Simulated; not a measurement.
# Charge state 0 of V_Si in SiO2 (P3_221), part 2 of 2

How does the lattice of SiO2 (P3_221) respond to V_Si at charge 0, and which states lie at the filling edge? The model is a cell of 72 host atoms with 1 Si taken out.

Plane-wave PAW DFT, PBEsol; relaxation and single points of a defect supercell.

So far: The starting structure; Relaxation, PBEsol.

**2. Relaxation, PBEsol (continued)**

Level of this step: plane-wave PAW DFT, PBEsol; relaxation of all atoms of a defect supercell; PAW set soft_1.

Relaxation path:

```csv
step,energy less that of the first step (eV),largest force component (eV/Å)
1,0.0000,4.2836
2,-1.8323,2.8081
3,-3.2194,0.7134
4,-3.3639,0.3535
5,-3.4667,0.2310
6,-3.5187,0.1771
7,-3.5137,0.2410
8,-3.5421,0.0900
9,-3.5448,0.1258
10,-3.5508,0.0262
11,-3.5395,0.3594
12,-3.5512,0.0206
13,-3.5515,0.0061
```

Relaxation steps 7, 11 were tried and not accepted.

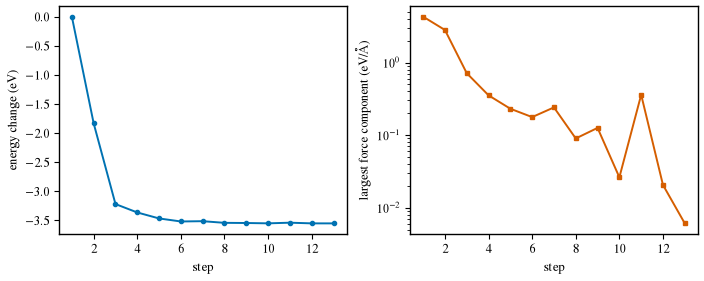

Energy and largest force along the relaxation.

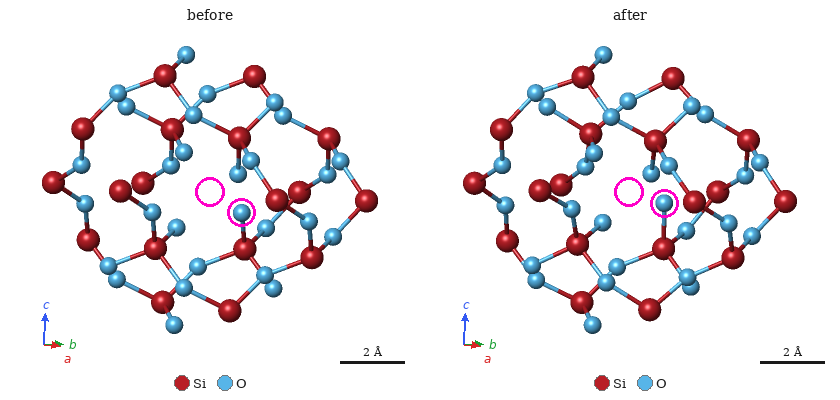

Before and after: the atoms that start within 5 Å of the centre. O5, which moves most, is ringed if it is among them. A ring with no atom in it marks the empty centre.

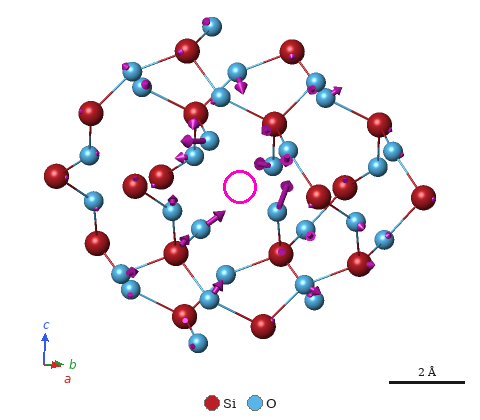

Displacements in the relaxation from the typed sites near the centre, exaggerated, the mean shift taken out; the longest in the cell stands for 0.57 Å. A ring marks the centre wherever it is empty.

The atoms that moved most (Å, from the sites as typed, ahead of the random displacement, the mean shift of all atoms taken out):

```csv
atom,dx,dy,dz,length
O5,-0.380,0.295,0.311,0.573
O14,0.160,-0.386,-0.010,0.418
O16,-0.326,-0.040,0.015,0.329
O7,0.036,0.219,0.175,0.283
O12,0.169,-0.011,-0.184,0.250
O50,-0.156,0.057,-0.142,0.218
O9,-0.002,0.110,0.163,0.197
Si10,0.131,-0.080,-0.107,0.187
```

The largest force component ends at 0.0061 eV/Å, within the tolerance of 0.02 eV/Å. The energy fell by 3.55 eV, counted from the randomly displaced start.

The atoms nearest to the centre after the run:

```csv
atom,distance (Å)
O16,1.333
O7,1.351
O14,1.686
O5,1.940
Si3,2.905
Si10,2.915
Si45,2.921
Si20,3.128
```

**3. Single point on the relaxed structure**

The relaxed structure is kept and the sampling changed to a 2×2×2 shifted mesh. This run also reports how far each state near the gap is spread, and the spin density at the nuclei.

The sampling is now a 2×2×2 shifted mesh.

File q0_M2.point/input.yaml:

```yaml
crystal:
  checkpoint: "../q0_M2.relax.run"
  host: checkpoint
basis:
  ecutwfc: 420
  xc_grid: 2
hamiltonian:
  xc: pbesol
  pseudopotentials: { kind: paw, paw: { folder: soft_1 }, xc_functional: pbe }
kpoints:
  mp_grid: { grid: [2, 2, 2], shift: [0.5, 0.5, 0.5] }
magnetization:
  spin_polarized: true
  initial_magnetization: 2
  spin_locking: { lock_magnetization: hard }
scf:
  occupations: { method: fermi_dirac, width: 0.01 }
  max_iter: 80
output:
  forces: true
  eigenvalues: true
  charged_corrections:
    epsilon: [2.49, 2.49, 2.52]
    static_epsilon: [4.63, 4.63, 4.85]
    defect_position: [0.264869, 0.264869, 0.5]
  eigenstates: { localisation: true }
  populations: true
  efg: {}
  band_densities: [{ bands: [v1, v1] }, { bands: [c1, c1] }]
  write_density: true
  write_potential: true
  volumetric_format: npy
checkpoint:
  read: "../q0_M2.relax.run"
  write: "../q0_M2.point.run"
  compress: false
  write_wavefunctions: false
  write_every: 100000
```

The run is started by

```console
$ dft run input.yaml --threads 8 --pin off --max-ram 22609MiB --backend cpu --events-out ev --progress --plain --runs-dir out
```

Numbers of over 12 decimals in the logs are rounded to 6 here.

The log of the run:

```text
[...]
crystal.checkpoint: the structure is that of <dir>, a `relax` run, at its step 13: its result, under pbesol at a charge of 0 e; 71 atoms read, 0 with a starting moment; crystal.structure_sha256 for this input is
[...]
Crystal: 71 atoms, lattice volume = 923.038 Å³
Basis set: ecut = 420 eV, 18049 PW (Γ), exchange–correlation on 144×144×150 points (8 copies of the dense FFT grid, shifted against one another)
Bands: 262, of which v1, the nominal top of the filled ones, is band 190 counted from 1 (189 counted from 0)
Symmetry: 1 space group operations
[...]
k-points: 4 of 8 (time reversal used)
[...]
Stability of the state it starts from, as read at its close in the collinear treatment: not read negative (Ritz values of 1 − χ₀K, real part plus size of imaginary part, from 0.95 to 1.1, by its mixing steps under no symmetry); [...]
Starting moments: Σ|m| = 2 μB on 71 of 71 sites; this step starts from the density that it was given
[...]
iter 1 solved again at ethr=4.63e-7 eV; its pass at ethr=3.10e-3 eV (dr2=1.76e-3 eV) is discarded
[...]
SCF iter   7: F=-41281.079660 eV  HF=-41281.079660 eV  |F-HF|=6.34e-9  |Δ(HF+E_count)|=   2.64e-8  Δρ=1.71e-6 (↑1.71e-6 ↓1.15e-6)  dr2=3.03e-8  dr2_m=8.00e-9  M=2.000 μB ∫|m|=4.112 μB  ethr=2.63e-11  ⟨swp⟩=12.0  Hψ=13211  notcnv=0
SCF 1 converged in 7 iterations: F = -41281.079660 eV  dr2 = 3.03e-8
[...]
SCF converged after 7 iterations
[...]
Magnetization: 2.0000 μB (191.0000 up, 189.0000 down)
Absolute magnetization: 4.1138 μB (∫|ρ↑−ρ↓|, with the PAW one-centre terms)
[...]
Per-site moments (μB) at R_I (Å): [(9.950056013415242e-5, 0.667639), (-8.988267704657654e-6, 0.666148), (-0.000842952, 0.667461), [... 68 left out ...]
Free energy (F): -41281.079660 eV
[...]
Internal energy: -41281.079660 eV  (E = F + TS)
E sigma→0 (E₀):  -41281.079660 eV
Fermi energy:    2.811367 (↑ 2.836630, ↓ 2.714929) eV
[...]
--- Forces (eV/Å), atoms counted from 1 ---
  atom   1  Si    -0.00099995    -0.00332020     0.00263145
  atom   2  Si     0.00075435    -0.00236546    -0.00291025
  atom   3  Si     0.00349637     0.00113070     0.00515876
  [... 1 atom left out ...]
  atom   5  O      0.00134363    -0.00136631    -0.00047283
  [... 1 atom left out ...]
  atom   7  O      0.00155373    -0.00563711     0.00180909
  [... 2 atoms left out ...]
  atom  10  Si    -0.00555910    -0.00243789     0.00670165
  [... 3 atoms left out ...]
  atom  14  O      0.00190295     0.00033771    -0.00512640
  [... 1 atom left out ...]
  atom  16  O     -0.00254404    -0.00036964    -0.00054975
  [... 3 atoms left out ...]
  atom  20  Si    -0.00227569    -0.00393952    -0.00621679
  [... 1 atom left out ...]
  atom  22  O     -0.00220108     0.00545771    -0.00330428
  [... 22 atoms left out ...]
  atom  45  Si    -0.00299598    -0.00289960     0.00381619
  [... 6 atoms left out ...]
  atom  52  O      0.00092239    -0.00000623     0.00296243
  [... 19 atoms left out ...]
  max |Σ_I F_I| component: 1.53e-5 eV/Å
--- PAW observables at the nuclei: V_zz in 10²¹ V/m², potentials from the cell's mean, atoms counted from 1 ---
  [... 4 lines on atoms farther from the defect left out ...]
  atom   3  Si V_zz =    +1.346415   η = 0.7303   by run symmetry: allowed
            electrostatic potential = -1354.395326 V   contact ρ = 12818.564019 e/Å³   contact ρ_s (e/Å³): all electrons -0.292593, valence -0.291122
  [... 2 lines on atoms farther from the defect left out ...]
  atom   5  O  V_zz =   +20.614422   η = 0.5292   by run symmetry: allowed
[...]
atom   7  O  V_zz =    -6.851225   η = 0.5405   by run symmetry: allowed
[...]
atom  10  Si V_zz =    -1.376962   η = 0.8846   by run symmetry: allowed
[...]
atom  14  O  V_zz =    +7.392294   η = 0.8533   by run symmetry: allowed
[...]
atom  16  O  V_zz =    -7.595716   η = 0.5812   by run symmetry: allowed
[...]
atom  20  Si V_zz =    -2.662878   η = 0.9794   by run symmetry: allowed
[...]
atom  22  O  V_zz =    +9.219142   η = 0.1716   by run symmetry: allowed
[...]
atom  45  Si V_zz =    +1.393236   η = 0.0495   by run symmetry: allowed
[...]
atom  52  O  V_zz =   +10.303086   η = 0.1152   by run symmetry: allowed
[...]
--- Band table (eV; the first three rows and the last of 8) ---
[...]
[... further k-points left out ...]
--- Löwdin populations: 71 sites ---
  site symbol       q [e]    m [muB]
     0     Si      2.2938     0.0001
     1     Si      2.2956    -0.0001
     2     Si      2.3153    -0.0130
  [... 1 atom left out ...]
     4      O      6.4318    -0.8283
  [... 1 atom left out ...]
     6      O      6.3882     0.8907
  [... 2 atoms left out ...]
     9     Si      2.3129    -0.0139
  [... 3 atoms left out ...]
    13      O      6.3749     0.9282
  [... 1 atom left out ...]
    15      O      6.3662     0.9238
  [... 3 atoms left out ...]
    19     Si      2.3067     0.0208
  [... 1 atom left out ...]
    21      O      6.7319    -0.0015
  [... 22 atoms left out ...]
    44     Si      2.3153    -0.0115
  [... 6 atoms left out ...]
    51      O      6.7297     0.0094
  [... 19 atoms left out ...]
  spilling = 0.013529 (of n_electrons = 380.000000)
--- Band densities, each state counted as filled ---
  window                                       electrons  max residual (eV)  cut levels
  bands: [v1, v1]                    1.000000 + 1.000000             4.9e-4           0
  bands: [c1, c1]                    1.000000 + 1.000000             3.0e-4           0
```

Wall time 88 s (8 threads of Arm Neoverse V2, shared host); peak memory 7.9 GiB; 11 min of CPU time.

Under PBEsol at a 2×2×2 shifted mesh the largest force component on this structure is 0.01 eV/Å.

States next to the filling edge at the first k-point, on the run's own zero (eigenstates.tsv). The participation number counts the atoms that a state is spread over, of 71; bands count from 0.

```csv
spin,band,energy (eV),occupation,participation,largest share on,share
down,183,1.879,1.00,39.0,O57,0.04
down,184,1.917,1.00,34.5,O60,0.06
down,185,1.977,1.00,13.4,O16,0.20
down,186,2.002,1.00,17.5,O5,0.20
down,187,2.099,1.00,7.2,O7,0.25
down,188,2.244,1.00,7.3,O14,0.25
down,189,3.189,0.00,3.3,O7,0.39
down,190,3.383,0.00,3.4,O14,0.41
down,191,3.508,0.00,3.1,O16,0.45
down,192,8.557,0.00,66.8,O61,0.02
down,193,9.173,0.00,55.5,O33,0.03
up,185,1.864,1.00,35.1,O51,0.06
up,186,1.891,1.00,34.0,O66,0.06
up,187,1.928,1.00,24.0,O16,0.11
up,188,1.976,1.00,24.7,O16,0.10
up,189,1.988,1.00,27.6,O16,0.11
up,190,2.430,1.00,1.9,O5,0.71
up,191,3.241,0.00,1.7,O5,0.75
up,192,8.537,0.00,67.1,O49,0.02
up,193,9.159,0.00,55.6,O50,0.03
up,194,9.252,0.00,53.9,O8,0.04
up,195,9.403,0.00,61.3,O4,0.03
```

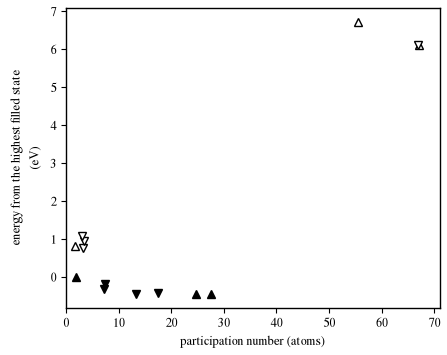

States next to the filling edge at the first k-point: energy against spread. Filled marks are occupied, open marks empty; triangles up and down are the spins.

Under PBEsol at the first k-point of a 2×2×2 shifted mesh, the highest filled state is spin up, spread over 2 of 71 atoms, and the lowest empty one, 0.76 eV above it, is spin down, spread over 3 of 71 atoms.

Löwdin populations of the atoms near the centre, and their excess over far atoms of the same element, which can also hold differences between inequivalent host sites (the log counts sites from 0):

```csv
atom,distance from the centre (Å),electrons,excess
O16,1.33,6.366,-0.375
O7,1.35,6.388,-0.353
O14,1.69,6.375,-0.366
O5,1.94,6.432,-0.309
Si3,2.90,2.315,0.019
Si10,2.91,2.313,0.017
Si45,2.92,2.315,0.019
Si20,3.13,2.307,0.011
```

The largest moments in the atoms' spheres: O14 0.72, O16 0.71, O7 0.68, O5 -0.59, O24 -0.12, O53 0.04 μB.

Contact couplings A = (2/3) μ0 ge μB gN μN ρs / (2S h), for each element's most abundant magnetic isotope:

```csv
atom,isotope,distance from the centre (Å),contact spin density (e/Å³),A (MHz)
O14,17O,1.69,0.939,-42.2
O16,17O,1.33,0.888,-39.9
O7,17O,1.35,0.864,-38.8
Si20,29Si,3.13,0.361,-23.8
Si3,29Si,2.90,-0.293,19.3
Si45,29Si,2.92,-0.266,17.5
Si10,29Si,2.91,-0.224,14.7
O53,17O,4.14,0.267,-12.0
O5,17O,1.94,-0.192,8.6
O48,17O,3.88,0.0983,-4.4
```

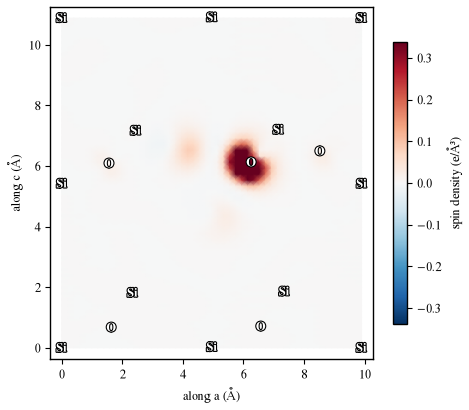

Spin density in the ac plane at fractional y = 0.265, through the centre, with atoms of Si and O within 0.45 Å of it.

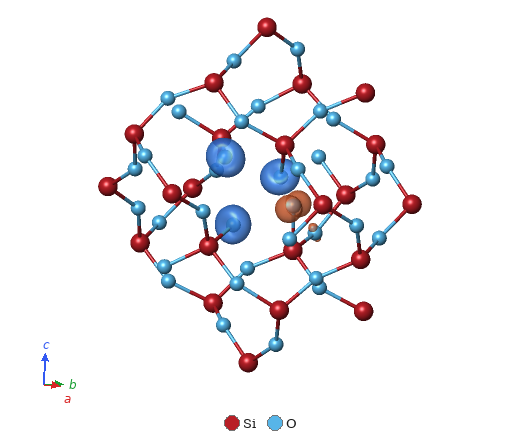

Surfaces of spin density = ±0.32 e/Å³, which hold about 50 % of the integral of its size. The two colours are the two signs. Atoms within 5.5 Å of the centre are drawn.

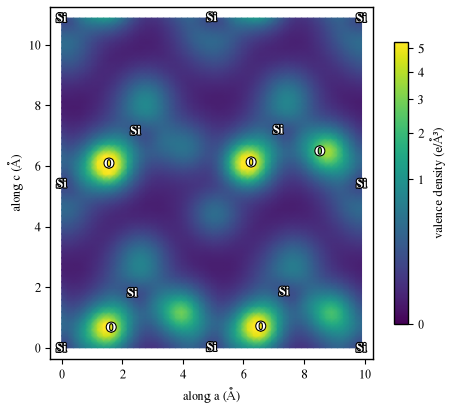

Valence density in the ac plane at fractional y = 0.265, through the centre, with atoms of Si and O within 0.45 Å of it. It is the smooth field of the valence electrons, not physical close to the nuclei. The colour scale is stretched toward low values.

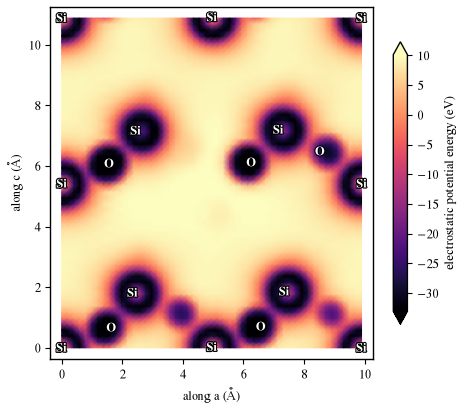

Electrostatic potential energy in the ac plane at fractional y = 0.265, through the centre, with atoms of Si and O within 0.45 Å of it. With pseudopotentials it is smooth inside the atoms' cores, unlike the true potential.

**4. Outcome**

| Property | Result |
| --- | --- |
| charge | 0 |
| total moment | 2.00 μB, locked in the input |
| energy over the lowest state of this charge, uncorrected | 2.29 eV |
| energy gained in the first finished relaxation of this state as set up | 3.55 eV, from the randomly displaced start |
| largest displacement from the ideal sites | 0.57 Å |
| atoms nearest to the centre | O 1.33, O 1.35, O 1.69, O 1.94, Si 2.90, Si 2.91, Si 2.92 Å |
| highest filled state at the first k-point | spin up, spread over 2 of 71 atoms |
| lowest empty state at the first k-point | 0.76 eV above it, spin down, spread over 3 of 71 atoms |
| largest moment in an atom's sphere | 0.72 μB on O14; 2 others come within a tenth of that |
| largest contact hyperfine coupling | -42 MHz (17O, O14) |

**Reading.** At charge 0 the cell relaxes by 3.55 eV from its start (a figure that depends in part on that start) in its first finished relaxation; after the last one (PBEsol) atoms stand up to 0.57 Å from the ideal sites; at the first k-point the highest filled state is spread over 2 of 71 atoms and the lowest empty one lies 0.76 eV above it. Another run of this charge, with another spin or start, lies 2.29 eV lower under PBEsol at a 2×2×2 shifted mesh, so this is not the ground state. The energy fell by 3.551 eV from the randomly displaced start; against the sites as typed, O5 ends farthest off, by 0.57 Å, once the mean shift is taken out. What this leaves open: PBEsol makes the gap too small and tends to spread out bound carriers.

[Logs are printed without paths, hosts, clocks, repeated set-up lines and the standing remarks that a program may print on its own settings, such as how far it seeks lower states.]

[Hosts, paths, dates, database ids (printed as entryN), source tags and the programs' standing remarks are cut or masked in the printed files.]

[A defect's name tells the site on which it was built; relaxed atoms can leave that site.]

[For some hosts the program warned that the k-mesh of the response run may be too coarse for force constants and the static dielectric constant; such warnings are not shown here.]
